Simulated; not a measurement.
**Single-point calculation of Al₄N₄F (part 1 of 3)**

System: Al₄N₄F (slab, 9 atoms in the cell).
Method: DFT LDA, scalar-relativistic, plane waves, PAW, PAW set soft_1, spin-polarised.

The structure derives from an entry of the Crystallography Open Database. Figures and captions count atoms from 1; the log counts them from 0 in places.

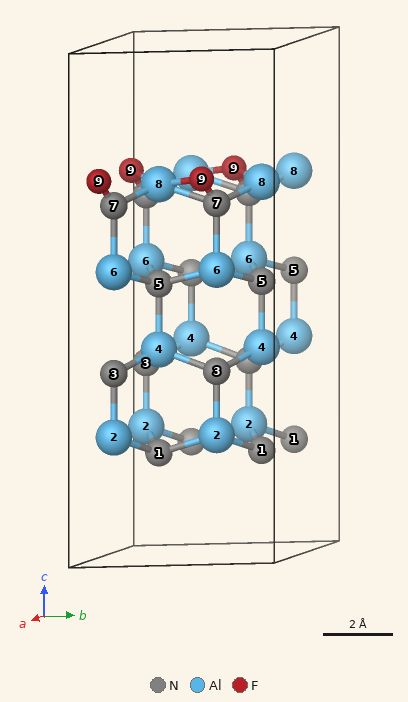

The structure as given in the input (ball-and-stick view of the 2 × 2 repeat of the cell, with the vacuum cut short, seen slightly off an axis; atoms are numbered from 1 in the order of the input). An atom can appear more than once, as a periodic image.

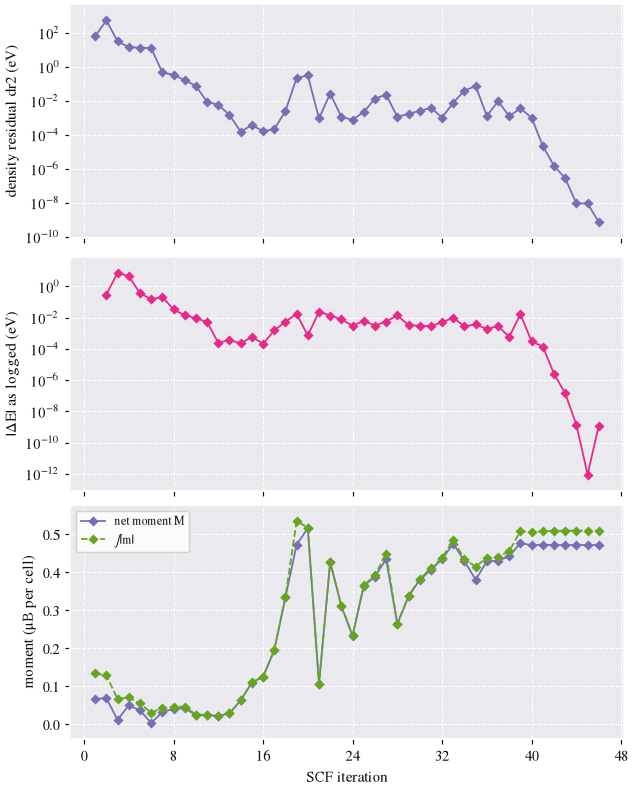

Convergence of the self-consistent field: density residual dr2, size of the energy change and magnetic moment against the SCF iteration. The residual falls unevenly and jumps up by a factor of two or more 11 times on the way down. The net moment goes from 0.1 to 0.5 μB per cell.

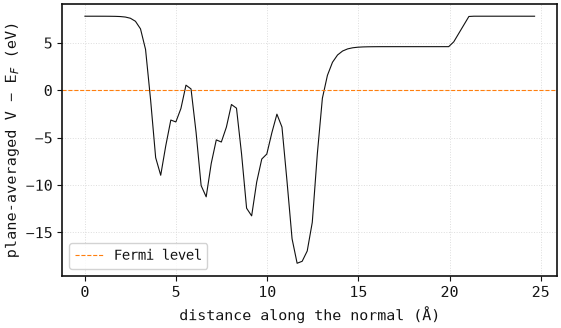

Plane average of the electrostatic potential energy of an electron across the cell, from the Fermi level. The vacuum level lies 4.59 eV above the Fermi level on the upper side and 7.80 eV on the lower.

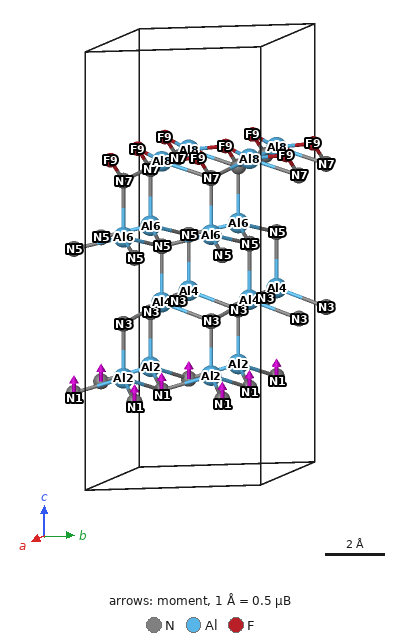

Magnetic moments of the sites as pink arrows (ball-and-stick view of the 2 × 2 repeat of the cell, with the vacuum cut short, seen slightly off an axis; bonded neighbours outside the cell are drawn too; atoms are numbered from 1 in the order of the input); small moments hardly show. The run is collinear, so the axis drawn is arbitrary. Site moments: N1 (0.31 μB). They are counted near the atoms and needn't add up to the moment of the cell.

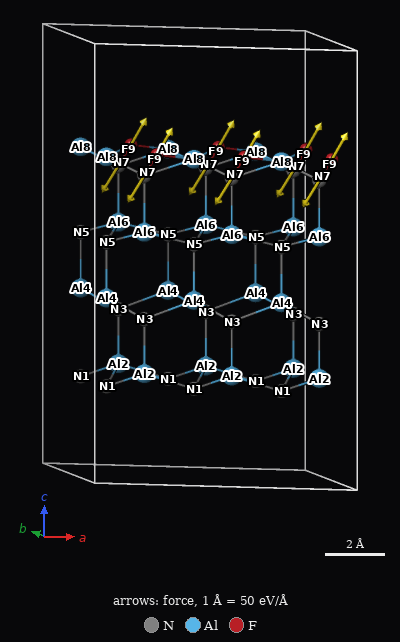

Forces on the atoms as yellow arrows (ball-and-stick view of the 3 × 2 repeat of the cell, with the vacuum cut short, seen slightly off an axis; atoms are numbered from 1 in the order of the input); the smallest are left out. The largest act on N7 (66.44 eV/Å); F9 (64.76 eV/Å). The geometry is not a stationary point of this energy.

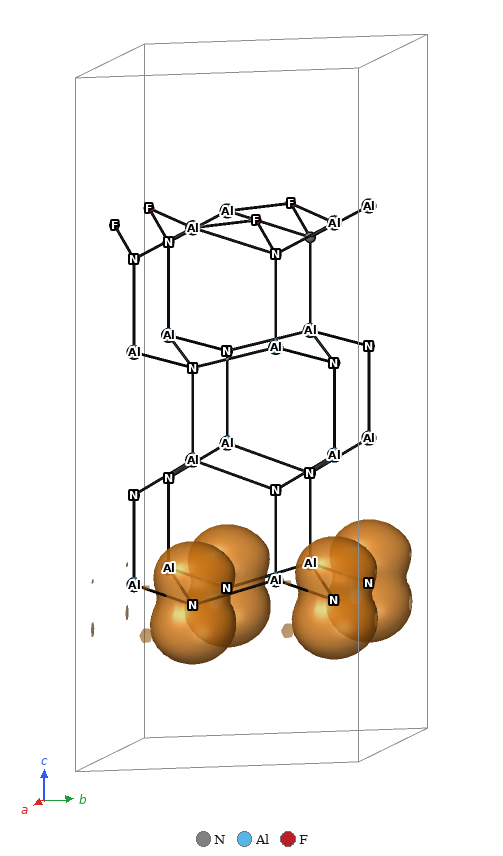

Isosurface of the spin density at +0.02 e/Å³ (orange), seen slightly off an axis. Sticks mark near contacts. The largest spin moments sit on N: +0.3 μB in one cell of 9 atoms. The cell of the calculation (9 atoms) carries 0.5 μB net. In a PAW calculation such maps are meaningful between the atoms, not at the nuclei.

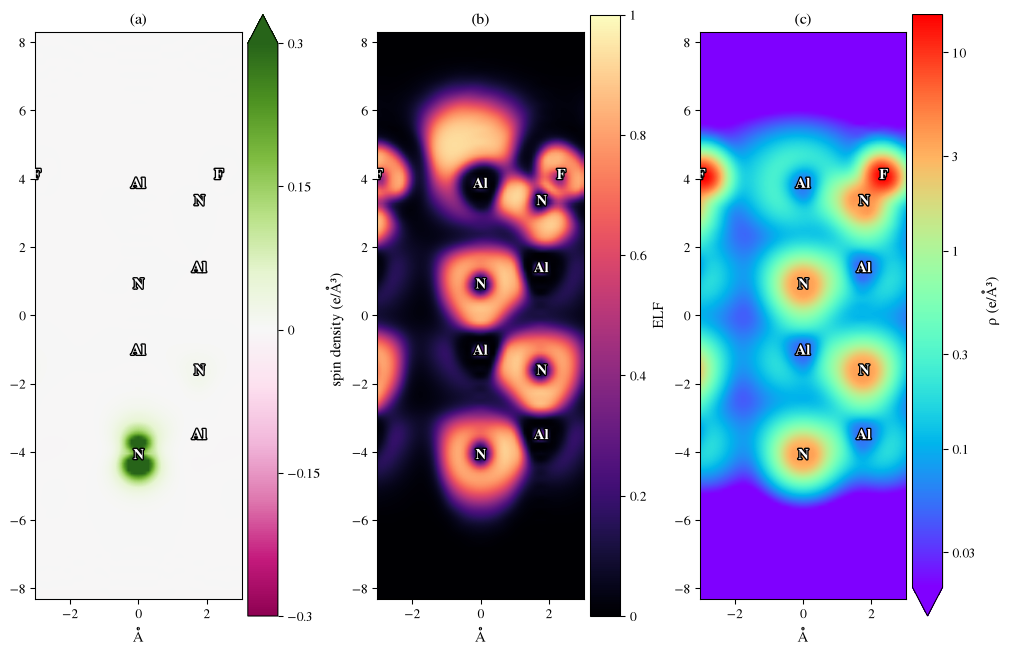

(a) spin density; (b) ELF; (c) valence pseudo-density on the (110) plane of the calculation cell, a cut from vacuum to vacuum. The section cuts through N, Al and F sites. Al–N (1.85 Å): ρ is about 0.74 e/Å³ halfway; the ELF is about 0.85 at the midpoint. Al–N (1.89 Å): ρ is about 0.65 e/Å³ halfway; the ELF is about 0.85 at the midpoint. Al–N (1.94 Å): ρ is about 0.6 e/Å³ halfway; the ELF is about 0.85 at the midpoint. The density dies away to nearly zero in the vacuum. The largest spin moments sit on N: +0.3 μB in one cell of 9 atoms. The cell of the calculation (9 atoms) carries 0.5 μB net.

These pictures come from the run below.

### The input
```yaml
crystal:
  lattice:
    - [3.0886572978, 0.0, 0.0]
    - [-1.5443286489, 2.6748556835, 0.0]
    - [0.0, 0.0, 24.941742346]
  atoms:
    - { symbol: "N", position: [0.3333333333, 0.6666666667, 0.1603737199] }
    - { symbol: Al, position: [0.6666666667, 0.3333333333, 0.1837616914] }
    - { symbol: "N", position: [0.6666666667, 0.3333333333, 0.2594651445] }
    - { symbol: Al, position: [0.3333333333, 0.6666666667, 0.282853116] }
    - { symbol: "N", position: [0.3333333333, 0.6666666667, 0.3606935123] }
    - { symbol: Al, position: [0.6666666667, 0.3333333333, 0.3798521383] }
    - { symbol: "N", position: [0.6666666667, 0.3333333333, 0.4585332634] }
    - { symbol: Al, position: [0.3333333333, 0.6666666667, 0.4787854104] }
    - { symbol: F, position: [0.7777777778, 0.2222222222, 0.4892097022], spin: 1.0 }
basis:
  ecutwfc: 420
kpoints:
  mp_grid: { grid: [9, 9, 1] }
hamiltonian:
  xc: lda
  pseudopotentials: { kind: paw, paw: { folder: soft_1 } }
scf:
  occupations: { method: gaussian, width: 0.05 }
output:
  forces: true
  eigenvalues: true
  populations: true
  write_density: true
  write_potential: true
  elf: true
  volumetric_format: npy
magnetization:
  spin_polarized: true
efield:
  axis: 3
  dipole_correction: true
  ramp_width: 0.04
```

Launched with:
```bash
dft run input.yaml --threads 1 --pin off --max-ram 3072MiB --backend cpu --events-out ev --progress --plain --runs-dir out
```

### Log
```
Warning: [file] the record states the generating functional pbe (its physics header spells it `PBE`), which answers neither for hamiltonian.xc's functional nor for the lda family's — results may be inconsistent (PPs are generated against a specific XC)
Warning: [file] the record states the generating functional pbe (its physics header spells it `PBE`), which answers neither for hamiltonian.xc's functional nor for the lda family's — results may be inconsistent (PPs are generated against a specific XC)
Warning: [file] the record states the generating functional pbe (its physics header spells it `PBE`), which answers neither for hamiltonian.xc's functional nor for the lda family's — results may be inconsistent (PPs are generated against a specific XC)
Engine: dft, aarch64-unknown-linux-gnu
Pseudopotentials: kind: paw
Pseudopotential: N, paw, valence charge 5, recommended cutoff 420 eV (normal), [file]
Pseudopotential: Al, paw, valence charge 3, recommended cutoff 420 eV (normal), [file]
Pseudopotential: F, paw, valence charge 7, recommended cutoff 420 eV (normal), [file]
Functional definition: SPW92
  exchange = slater_x
  correlation = pw_c
Crystal: 9 atoms, lattice volume = 206.062 Å³
Basis set: ecut = 420 eV, 4007 PW (Γ)
Bands: 29, of which v1, the nominal top of the filled ones, is band 20 counted from 1 (19 counted from 0)
Symmetry: 2 space group operations
k-points: 25 of 81 (time reversal used)
Non-local potential: N, projectors of the file, l = 0: 2, l = 1: 2, l = 2: 1
Non-local potential: Al, projectors of the file, l = 0: 2, l = 1: 2, l = 2: 1
Non-local potential: F, projectors of the file, l = 0: 2, l = 1: 2, l = 2: 1
PAW form: soft (Blöchl's): semilocal exchange-correlation on the pseudo side does not see the compensation charge
PAW frozen core: N, regenerated for the run's functional, and the local potential with it (the file was generated under x = pbe(κ = 0.804, μ = 0.2195149727645171), c = pbe(β = 0.06672455060314922))
PAW frozen core: Al, regenerated for the run's functional, and the local potential with it (the file was generated under x = pbe(κ = 0.804, μ = 0.2195149727645171), c = pbe(β = 0.06672455060314922))
PAW frozen core: F, regenerated for the run's functional, and the local potential with it (the file was generated under x = pbe(κ = 0.804, μ = 0.2195149727645171), c = pbe(β = 0.06672455060314922))
PAW one-centre angular grid: N, 110 points (default); XC on 64 Gauss nodes
PAW one-centre angular grid: Al, 110 points (default); XC on 64 Gauss nodes
PAW one-centre angular grid: F, 110 points (default); XC on 64 Gauss nodes
Initial density: superposition of atomic densities (neutral atoms: chi_scale 0, normalization atom)
Starting moments: Σ|m| = 1 μB on 1 of 9 sites
Initial wavefunctions: pseudopotential atomic-orbital guess
Functional: x = slater, c = lda
```

Timing: the LDA single point behind this (9 atoms in its input) took 3.4 min (wall time) on one thread of Arm Neoverse V2, with a peak memory of 0.79 GiB. The host was shared, so the time is rough. The program was a development build.
